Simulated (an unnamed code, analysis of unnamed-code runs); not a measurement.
# V_O (F centre) in MgO (Fm-3m): configuration coordinates and capture (+1/0)

How strongly does a change of charge at V_O (F centre) couple to the lattice of MgO (Fm-3m)? We take a cell of 216 host atoms with 1 O taken out, with the states relaxed beforehand.

Main program and level: unnamed code; plane-wave PAW DFT, PBEsol; two charge states of a defect supercell on the line between their minima, with what follows for optical transitions and capture.

## (1) Set-up

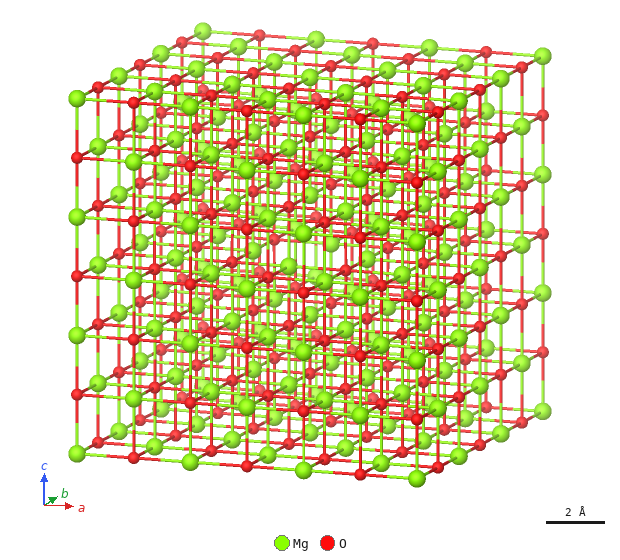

The starting structure, seen slightly off an axis (magnesium green, oxygen red). Some periodic images of atoms are drawn too.

The cell holds 215 atoms: 108 Mg and 107 O. Its edges and angles: a = 12.643 Å, b = 12.643 Å, c = 12.643 Å, α = 90.0°, β = 90.0°, γ = 90.0°. It derives from MgO (space group Fm-3m). Nearest the centre at fractional (0.500, 0.500, 0.500): Mg177 at 2.12 Å, Mg108 at 2.12 Å, Mg130 at 2.13 Å, Mg107 at 2.13 Å, Mg115 at 2.13 Å, Mg106 at 2.13 Å, O181 at 2.98 Å, O204 at 2.99 Å.

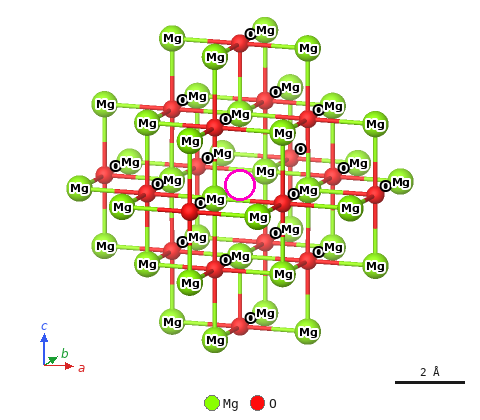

The atoms within 5 Å of the centre. A ring marks the centre wherever it is empty.

Known beforehand: the electronic dielectric constant, 3.25, and the static one, 10.37, computed on the host (DFPT, PBEsol).

The cell's shortest repeat is 12.6 Å.

Found beforehand by place-levels on the two relaxed states: the level (+1/0) lies 2.58 eV above the valence top of a gap of 4.62 eV (PBEsol).

## (2) Charge 0 at its own minimum

This point is the zero of the line: the relaxed structure of the state that holds the electron.

File cc1.q0.l0/input.yaml:

```yaml
crystal:
  lattice:
    - [12.6432114, 0.0, 0.0]
    - [0.0, 12.6432114, 0.0]
    - [0.0, 0.0, 12.6432114]
  atoms:
    - { symbol: Mg, position: [-0.00030400845, -5.252389e-05, 0.00016164179] }
    - { symbol: Mg, position: [-0.00030465977, 0.16658321145, 0.16679853776] }
[... 37 atom lines left out ...]
    - { symbol: O, position: [0.16610579068, 0.49994859986, 0.50016110348] }
[... 47 atom lines left out ...]
    - { symbol: O, position: [0.49969464271, 0.16635761699, 0.50016053396] }
[... 15 atom lines left out ...]
    - { symbol: O, position: [0.49969496124, 0.499946698, 0.16657270852] }
    - { symbol: Mg, position: [0.33303497822, 0.33328976727, 0.33350442636] }
    - { symbol: Mg, position: [0.3315543911, 0.49994724961, 0.50016108629] }
    - { symbol: Mg, position: [0.49969548532, 0.33180288686, 0.50015962212] }
    - { symbol: Mg, position: [0.49969454557, 0.49994686826, 0.33202318563] }
    - { symbol: O, position: [0.33252788367, 0.3327796071, 0.50015927242] }
    - { symbol: O, position: [0.33252697041, 0.49994687357, 0.3329932956] }
    - { symbol: O, position: [0.49969425505, 0.33278034162, 0.33299467567] }
    - { symbol: Mg, position: [0.33303874206, 0.33329191231, 0.66681703075] }
[... 2 atom lines left out ...]
    - { symbol: Mg, position: [0.49969555145, 0.49994847898, 0.66830242762] }
[... 1 atom line left out ...]
    - { symbol: O, position: [0.33252731034, 0.49994722681, 0.66733043813] }
    - { symbol: O, position: [0.49969624062, 0.33278212513, 0.66732465681] }
    - { symbol: O, position: [0.49969803459, 0.49994698045, 0.8337540768] }
[... 8 atom lines left out ...]
    - { symbol: Mg, position: [0.33303905504, 0.66660355305, 0.33350540942] }
[... 1 atom line left out ...]
    - { symbol: Mg, position: [0.49969415847, 0.66808606346, 0.50016190489] }
[... 1 atom line left out ...]
    - { symbol: O, position: [0.33252565306, 0.66711711359, 0.50016124333] }
[... 1 atom line left out ...]
    - { symbol: O, position: [0.49969554335, 0.6671137468, 0.33299536092] }
    - { symbol: O, position: [0.49969674663, 0.83354033869, 0.5001608854] }
    - { symbol: Mg, position: [0.33303953023, 0.66660311176, 0.6668182368] }
[... 5 atom lines left out ...]
    - { symbol: O, position: [0.49969796847, 0.66711426502, 0.66732901793] }
[... 26 atom lines left out ...]
    - { symbol: Mg, position: [0.66660611186, 0.49994731423, 0.16647720936] }
[... 6 atom lines left out ...]
    - { symbol: Mg, position: [0.66635432912, 0.33328931031, 0.33350289362] }
    - { symbol: Mg, position: [0.66784420918, 0.49994838279, 0.50016308161] }
[... 1 atom line left out ...]
    - { symbol: Mg, position: [0.83338326788, 0.49994689097, 0.33325171676] }
    - { symbol: O, position: [0.6668603754, 0.33278345067, 0.500161255] }
    - { symbol: O, position: [0.66686174751, 0.49994546462, 0.33299762735] }
[... 1 atom line left out ...]
    - { symbol: O, position: [0.8332894633, 0.49994807586, 0.50016137372] }
    - { symbol: Mg, position: [0.66635236794, 0.33328922772, 0.6668206699] }
[... 4 atom lines left out ...]
    - { symbol: O, position: [0.66686191718, 0.49994764912, 0.6673251047] }
[... 10 atom lines left out ...]
    - { symbol: Mg, position: [0.66635306012, 0.66660482598, 0.33350612307] }
[... 1 atom line left out ...]
    - { symbol: Mg, position: [0.83338407909, 0.66685872967, 0.50016344416] }
[... 1 atom line left out ...]
    - { symbol: O, position: [0.66686502557, 0.66711350388, 0.50016260617] }
[... 3 atom lines left out ...]
    - { symbol: Mg, position: [0.66635462424, 0.66660592802, 0.66682171394] }
[... 6 atom lines left out ...]
    - { symbol: O, position: [0.83305173085, 0.83330233549, 0.83351889261] }
  host:
    repeats: [3, 3, 3]
    atoms:
      - { symbol: Mg, position: [0.0, 0.0, 0.0] }
      - { symbol: Mg, position: [0.0, 0.5, 0.5] }
      # ... 6 more atoms of the perfect host
basis:
  ecutwfc: 420
  xc_grid: 2
hamiltonian:
  xc: pbesol
kpoints:
  mp_grid: { grid: [1, 1, 1] }
scf:
  occupations: { method: fermi_dirac, width: 0.01 }
  max_iter: 60
output:
  forces: true
  charged_corrections:
    epsilon: 3.25
    static_epsilon: 10.37
    defect_position: [0.5, 0.5, 0.5]
  eigenvalues: true
checkpoint:
  read: "../q0.relax_smeared.run"
  write: "../cc1.q0.l0.run"
  compress: false
  write_wavefunctions: false
  write_every: 100000
```

Command:

```
$ dft run input.yaml --threads 12 --pin off --max-ram 56524MiB --backend cuda --events-out ev --progress --plain --runs-dir out
```

Log:

```text
Warning: the atoms were moved onto the symmetric positions of the space group found under crystal.symmetry.tolerance 1.0e-5 (fractional; [...]
Warning: checkpoint.read: the run can stay near the saved state's solution: 146 site(s) moved relative to the saved geometry (max |Δs| = 6.535e-6 fractional); [...]
[...]
SCF 1 converged in 6 iterations: F = -266829.018993 eV  dr2 = 6.52e-9
[...]
SCF converged after 6 iterations
[...]
```

Elapsed: 2.8 s, on 1 × NVIDIA GB200 with 12 threads of Arm Neoverse V2, shared host; peak memory 1.5 GiB; 4.2 s of CPU time.

## (3) Single points along the line

To see how much energy the lattice takes up, both states are solved on one line of structures that joins their minima and runs past them.

Structures on the straight line R(λ) = R₀ + λ (R₁ − R₀), with the centre of mass held: λ = 0 is the minimum of charge 0, λ = 1 that of charge +1. Each run starts from a saved state.

One of them, charge +1, moment 1, at λ = -1:

cc1.qp1_M1.lm1/input.yaml differs from cc1.q0.l0/input.yaml in the positions (at λ = -1) and in:

```yaml
total_charge: 1
magnetization:
  spin_polarized: true
  initial_magnetization: 1
  spin_locking: { lock_magnetization: hard }
output:
  forces: true
  charged_corrections:
    epsilon: 3.25
    static_epsilon: 10.37
    defect_position: [0.5, 0.5, 0.5]
checkpoint:
  read: "../qp1_M1.relax_smeared.run"
  write: "../cc1.qp1_M1.lm1.run"
  compress: false
  write_wavefunctions: false
  write_every: 100000
```

Log:

```text
[...]
Warning: at least one further symmetry operation maps every atom of the structure, as the run holds it, onto an atom to within 1.24e-5 (fractional), and is not used: to satisfy it, and what else the a [...]
[...]
SCF 1 converged in 9 iterations: F = -266836.968599 eV  dr2 = 3.23e-8
[...]
SCF converged after 9 iterations
[...]
```

Wall time 5.5 s (1 × NVIDIA GB200 with 12 threads); peak memory 2.7 GiB; 9.7 s of CPU time.

One of them, charge 0, at λ = -1:

The input cc1.q0.lm1/input.yaml has the atoms of cc1.qp1_M1.lm1/input.yaml; these sections differ:

```yaml
checkpoint:
  read: "../q0.relax_smeared.run"
  write: "../cc1.q0.lm1.run"
  compress: false
  write_wavefunctions: false
  write_every: 100000
```

Left out against it: total_charge and magnetization.

Log:

```text
[...]
SCF 1 converged in 8 iterations: F = -266828.325512 eV  dr2 = 6.01e-9
[...]
SCF converged after 8 iterations
[...]
```

Wall time 2.6 s (1 × NVIDIA GB200 with 12 threads); peak memory 1.9 GiB; 5 s of CPU time.

Energies over each state's lowest point (eV):

| λ | Q (amu½ Å) | charge +1, moment 1 | charge 0 |
| --- | --- | --- | --- |
| -1 | -1.248 | 2.7361 | 0.6935 |
| -0.5 | -0.624 | 1.5432 | 0.1691 |
| 0 | 0.000 | 0.6864 | 0.0000 |
| 0.25 | 0.312 | 0.3861 | 0.0412 |
| 0.5 | 0.624 | 0.1716 | 0.1604 |
| 0.75 | 0.936 | 0.0430 | 0.3511 |
| 1 | 1.248 | 0.0000 | 0.6056 |
| 1.5 | 1.872 | 0.1681 | 1.2724 |
| 2 | 2.496 | 0.6649 | 2.1045 |

The 18 points took 73 s together, 4 s each at the median.

On a common scale the upper curve is charge +1 with an electron at the conduction bottom, so its minimum is set 2.04 eV (gap less level) over that of charge 0.

## (4) Configuration-coordinate diagram

Each curve is fitted by a parabola E = ½ Ω² Q² through its own minimum; ħΩ is the phonon energy of the one effective mode and S = relaxation energy / ħΩ its Huang–Rhys factor.

ΔQ = 1.248 amu½ Å, ΔR = 0.268 Å, so the mode's mass is 21.6 amu.

| state | ħΩ (meV) | relaxation energy (eV) | S | largest miss of the parabola (meV) |
| --- | --- | --- | --- | --- |
| charge +1, moment 1 | 60.6 | 0.686 | 11.33 | 18.9 |
| charge 0 | 54.2 | 0.606 | 11.17 | 146.3 |

The fit is rough: for the lower state it misses by up to 146 meV, the two points next to the minimum give ħΩ = 60 meV, and relaxation energy and ΔQ alone give 57 meV.

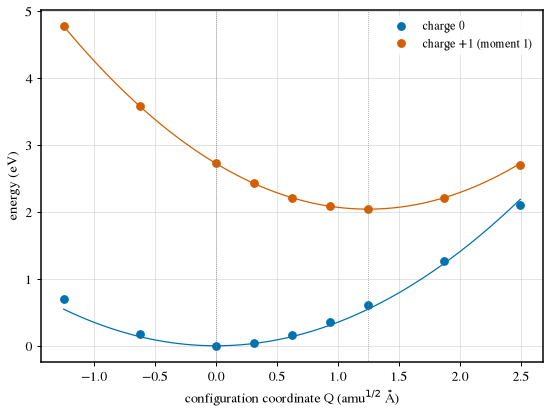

Both curves on one scale: computed points and the parabolas through each minimum. Dotted lines mark the two minima.

Move from the lower to the upper state's minimum by atom:

| atom | x (Å) | y (Å) | z (Å) | size |
| --- | --- | --- | --- | --- |
| Mg106 | -0.0860 | 0.0000 | 0.0000 | 0.0860 |
| Mg107 | 0.0000 | -0.0860 | 0.0000 | 0.0860 |
| Mg108 | 0.0000 | 0.0000 | -0.0860 | 0.0860 |
| Mg130 | 0.0000 | 0.0860 | 0.0000 | 0.0860 |
| Mg115 | 0.0000 | 0.0000 | 0.0860 | 0.0860 |
| Mg177 | 0.0860 | 0.0000 | 0.0000 | 0.0860 |
| O109 | 0.0280 | 0.0280 | 0.0000 | 0.0396 |
| O117 | 0.0280 | 0.0000 | -0.0280 | 0.0396 |
| O111 | 0.0000 | 0.0280 | 0.0280 | 0.0396 |
| O110 | 0.0280 | 0.0000 | 0.0280 | 0.0396 |
| O132 | 0.0280 | -0.0280 | 0.0000 | 0.0396 |
| O204 | -0.0280 | -0.0280 | 0.0000 | 0.0396 |

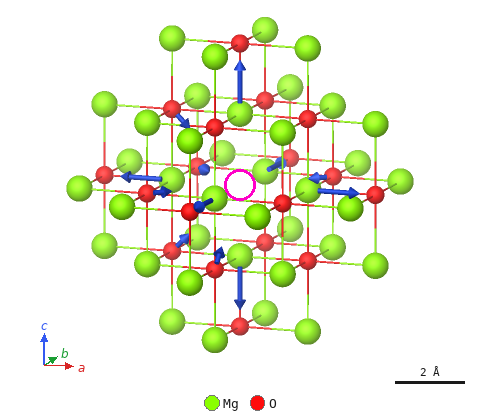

Move from the lower to the upper state's minimum as arrows, the longest 0.086 Å. Atoms within 5 Å of the centre. A ring marks the centre wherever it is empty.

## (5) Vertical changes of charge, corrected

In an optical transition the ions can't follow, so only the electrons screen the change of charge; place-levels corrects the end points with that in mind.

File cc1.vertical.yaml:

```yaml
host:
  run: host.point.run
states: [qp1_M1.point.run, q0.point.run]
geometry_from:
  qp1_M1.point.run: qp1_M1.relax_smeared.run
  q0.point.run: q0.relax_smeared.run
  cc1.qp1_M1.l1.run: qp1_M1.relax_smeared.run
  cc1.q0.l0.run: q0.relax_smeared.run
chemical_potentials:
  O:
    energy: -558.282649
    dataset: "<sha256 of the dataset>"
epsilon: 3.25
static_epsilon: 10.37
vertical:
  - { from: cc1.qp1_M1.l1.run, to: cc1.q0.l1.run, alignment: { sites: { defect_position: [0.5, 0.5, 0.5] } } }
  - { from: cc1.q0.l0.run, to: cc1.qp1_M1.l0.run, alignment: { sites: { defect_position: [0.5, 0.5, 0.5] } } }
```

Command:

```
$ dft place-levels cc1.vertical.yaml -- --threads 12 --pin off --max-ram 56524MiB --backend cuda --max-vram 157GiB
```

Log:

```text
[... repeated set-up lines and file paths are left out, and long positions are rounded to six places ...]
(+1/0) 2.576 eV above the valence edge, 2.041 eV under the conduction edge
formation energy of charge +1: +4.153 eV with the Fermi level at the valence edge
formation energy of charge 0: +6.729 eV with the Fermi level at the valence edge
vertical +1 to 0: -1.124 eV against the conduction edge, +3.493 eV against the valence edge
  from vertical[0].from (cc1.qp1_M1.l1.run) to vertical[0].to (cc1.q0.l1.run): correction +0.196 eV (with +0.000 eV of the moments' energy among images, +0.000 omitted), at epsilon 3.25, the first's at 10.37; [...]
  one-particle level at charge +1: +2.896 eV over the valence edge, correction -0.258 eV
  of that level: its mesh has one k-point along a cell vector, or a list of points, so that it can be tenths of an eV off: output.eigenstates.nscf_kmesh removes part of the error, and two divisions an axis in kpoints.mp_grid remove most of it
  one-particle level at charge 0: +4.189 eV over the valence edge, correction +0.650 eV
[...]
vertical 0 to +1: +3.053 eV against the conduction edge, -1.564 eV against the valence edge
  from vertical[1].from (cc1.q0.l0.run) to vertical[1].to (cc1.qp1_M1.l0.run): correction +0.441 eV (with +0.000 eV of the moments' energy among images, +0.000 omitted), at epsilon 3.25; [...]
  one-particle level at charge 0: +2.508 eV over the valence edge, correction +0.036 eV
[...]
one-particle level at charge +1: +0.789 eV over the valence edge, correction -0.918 eV
[...]
edges by pbesol, gap 4.617 eV; the host is sampled to repeats of 12.64 Å
  the defect's cells are sampled to repeats of 12.64 Å, like sampling
  charge +1: -266839.5890 eV with its correction of +0.116 eV, at epsilon 10.37, aligned at sites: -0.0401 eV, mean over 123 atomic sites at or beyond 6.32 Å from the defect at [0.5000, 0.5000, 0.5000], with +0.000000 for the charge's moments and without [...]
  charge 0: +0.000 eV for its dipole among its images, +0.000 omitted
  of states[0] (qp1_M1.point.run): how wide its charge is, is not read beside other atoms or cores, and a band state would take no correction. [...]
  of states[1] (q0.point.run): its only k-point is the zone centre, where a defect's energies can be off by tenths of an eV or mor
```

Wall time 0.99 s (12 threads).

Vertical changes of charge, corrected (eV). The first two columns give the cost with the electron taken from or given to that edge; the vertical level is the first column, with its sign turned where an electron leaves. One-particle levels count from the valence top, with their correction in brackets; a star marks one that the program finds not clear of the host's bands.

| charges | cost, electron at the valence top | cost, electron at the conduction bottom | correction | one-particle level, first charge | second charge |
| --- | --- | --- | --- | --- | --- |
| +1 to 0 | 3.49 | -1.12 | 0.20 | 2.90 (-0.26) | 4.19 (+0.65) |
| 0 to +1 | -1.56 | 3.05 | 0.44 | 2.51 (+0.04) | 0.79 (-0.92) |

## (6) Orbitals for the electron–phonon coupling

The coupling needs overlaps of orbitals at neighbouring structures, which the program takes from norm-conserving runs with a tight threshold. They are made at the minimum of charge 0, the less charged state, and at four steps along the line, two short and two twice as long. The cutoff is set under the files' recommended 1143 eV to save time; its effect on the coupling is not tested here.

The input cc1.nc0/input.yaml has the atoms of cc1.q0.l0/input.yaml; these sections differ:

```yaml
crystal:
  symmetry: { detect: false }
basis:
  xc_grid: 2
  ecutwfc: 820
hamiltonian:
  xc: pbesol
  pseudopotentials: { kind: nc }
scf:
  occupations: { method: fermi_dirac, width: 0.01 }
  max_iter: 120
  lower_state_search: "off"
  n_extra_bands: 178
  convergence: { dr2_threshold: "1.0e-12 eV" }
output:
  orbitals: { bands: [v30, c30], seedname: "../cc1.nc0" }
  eigenstates: { localisation: true }
checkpoint:
  write: "../cc1.nc0.run"
  compress: false
  write_wavefunctions: true
  write_every: 100000
```

Left out against it: crystal.host.

Command:

```
$ dft run input.yaml --threads 12 --pin off --max-ram 56524MiB --backend cuda --events-out ev --progress --plain --runs-dir out
```

Log:

```text
Warning: basis.ecutwfc = 820 eV is below the records' recommended 1142.878222 eV, and the density's cutoff is lower with it unless basis.ecutrho_ratio is high enough to keep the records' density cutof [...]
[...]
Crystal: 215 atoms, lattice volume = 2021.027 Å³
Basis set: ecut = 820 eV, 107783 PW (Γ), exchange–correlation on 240×240×240 points (8 copies of the dense FFT grid, shifted against one another)
Bands: 1039, of which v1, the nominal top of the filled ones, is band 861 counted from 1 (860 counted from 0)
[...]
k-points: 1
[...]
SCF iter  13: F=—  HF=-222572.359853 eV  |F-HF|=—  |Δ(HF+E_count)|=  8.73e-11  Δρ=2.28e-8  dr2=7.41e-12  ethr=1.00e-12  ⟨swp⟩=1.0  Hψ=865  notcnv=0  defer=174
SCF iter  14: F=-222572.359853 eV  HF=-222572.359853 eV  |F-HF|=2.91e-11  |Δ(HF+E_count)|=    0.00e0  Δρ=7.06e-9  dr2=6.59e-13  ethr=1.00e-12  ⟨swp⟩=15.0  Hψ=6358  notcnv=0
Converged-ψ floor refinement (derivative, response, wavefunction or occupation consumer): ⟨swp⟩=6.0  Hψ=2931  notcnv=0
SCF 1 converged in 14 iterations: F = -222572.359853 eV  dr2 = 6.59e-13
SCF converged after 14 iterations
Free energy (F): -222572.359853 eV
[...]
Fermi energy:    11.537061 eV
[...]
```

Wall time 5.4 s (1 × NVIDIA GB200 with 12 threads); peak memory 2.6 GiB.

Levels next to the filling edge (bands from 0):

| spin | band | energy (eV) | occupation | spread over (atoms) |
| --- | --- | --- | --- | --- |
| both | 855 | 7.579 | 2.00 | 81.7 |
| both | 856 | 7.579 | 2.00 | 81.6 |
| both | 857 | 7.879 | 2.00 | 117.2 |
| both | 858 | 7.879 | 2.00 | 117.2 |
| both | 859 | 7.879 | 2.00 | 117.2 |
| both | 860 | 10.412 | 2.00 | 13.4 |
| both | 861 | 12.662 | 0.00 | 212.2 |
| both | 862 | 14.134 | 0.00 | 51.1 |
| both | 863 | 14.134 | 0.00 | 47.1 |
| both | 864 | 14.134 | 0.00 | 50.9 |
| both | 865 | 14.434 | 0.00 | 134.5 |

The displaced runs:

| Q (amu½ Å) | outcome | energy less the first (meV) | time |
| --- | --- | --- | --- |
| -0.4334 | converged | 83.12 | 4.2 s |
| -0.2167 | converged | 20.90 | 3.6 s |
| 0.2167 | converged | 19.18 | 4.1 s |
| 0.4334 | converged | 76.90 | 4 s |

## (7) The coupling

The slope of the matrix element between the defect level and the band-edge states, along the line, is the coupling that drives capture.

File cc1.yaml:

```yaml
reference: cc1.nc0.orbitals
displaced: [cc1.nc1.orbitals, cc1.nc2.orbitals, cc1.nc3.orbitals, cc1.nc4.orbitals]
states: [v8, c8]
```

Command:

```
$ dft overlap-orbitals cc1.yaml
```

Log:

```text
5 exports of 60 bands, 1 k-points, 1 spin channels
  cc1.nc1.orbitals: displacement 0.0932 Å, of one atom 0.0300 Å at most, of the centre of mass 0.0000 Å (removed); Q -0.43341 amu^1/2 Å
[...]
electron–phonon couplings W at the reference, in eV/(amu^1/2 Å), by a polynomial of degree 3 in Q (geometries fitted: 4); the fit error is an estimate, the difference from a quadratic fit; collinearity error 4.2e-8
k-point 0 (0.0000, 0.0000, 0.0000)
  state  energy (eV)  occupation  completeness       dE/dQ
  v11         7.5775      2.0000      0.979426    -0.03975
  v10         7.5775      2.0000      0.979426    -0.01616
  v9          7.5775      2.0000      0.979426    -0.01614
  v8          7.5775      2.0000      0.979426    -0.01613
  v7          7.5789      2.0000      0.985411    -0.03414
  v6          7.5789      2.0000      0.985411    -0.03413
  v5          7.5789      2.0000      0.985411    -0.03412
  v4          7.8789      2.0000      0.998522    -0.02882
  v3          7.8789      2.0000      0.998522    -0.02881
  v2          7.8789      2.0000      0.998522    -0.02881
  v1         10.4116      2.0000      0.998167     1.03071
  c1         12.6625      0.0000      0.999865     0.00450
  c2         14.1337      0.0000      0.998865     0.38544
  c3         14.1337      0.0000      0.998865     0.38553
  c4         14.1337      0.0000      0.998865     0.38559
  c5         14.4345      0.0000      0.999846    -0.03840
  c6         14.4345      0.0000      0.999846    -0.03836
  c7         14.6462      0.0000      0.999770    -0.00932
  c8         14.8402      0.0000      0.998313     0.29356
  c9         14.8402      0.0000      0.998313     0.29358
  c10        14.8403      0.0000      0.998313     0.29362
  pair         difference (eV)         |W| |W corrected|   fit error   |W| (eV per Å of the norm)  derivative coupling of corrected W (1/(amu^1/2 Å))
  c2 c8                 0.7066    0.388105      0.388911    0.003405                     1.804769             0.550436
[...]
v1 c1                 2.2509    0.205547      0.208203    0.001445                     0.955836             0.092500
[...]
largest fit error between levels: 0.003405 eV/(amu^1/2 Å)
written to cc1.orbital_overlaps
```

Wall time 0.62 s (12 threads).

W = d⟨defect|H|band⟩/dQ in eV amu⁻½ Å⁻¹, root mean square over the states named: the first spread-out states under and over the defect level, with partners within 0.06 eV, five at most; they need not be the host's band edges:

| carrier | spin | defect level | edge states | \|W\| | \|W\| with the projectors' correction | fit error | slope of the defect level (same unit) |
| --- | --- | --- | --- | --- | --- | --- | --- |
| hole | both | v1 | v2 v3 v4 | 1.3e-5 | 1.3e-5 | 1.8e-7 | 1.031 |
| electron | both | v1 | c1 | 0.206 | 0.208 | 0.0014 | 1.031 |

The largest couplings of the defect level to single states of the window: c1 (+2.25 eV) 0.21, c7 (+4.24 eV) 0.095, c8 (+4.43 eV) 1.3e-4, c2 (+3.72 eV) 1.2e-4, c3 (+3.72 eV) 8.0e-5.

(Continued in part 2 of 2.)

[Logs are printed without paths, hosts, clocks, repeated set-up lines and the standing remarks that a program may print on its own settings, such as how far it seeks lower states.]

[Hosts, paths, dates, database ids (printed as entryN), source tags and the programs' standing remarks are cut or masked in the printed files.]

[For some hosts the program warned that the k-mesh of the response run may be too coarse for force constants and the static dielectric constant; such warnings are not shown here.]
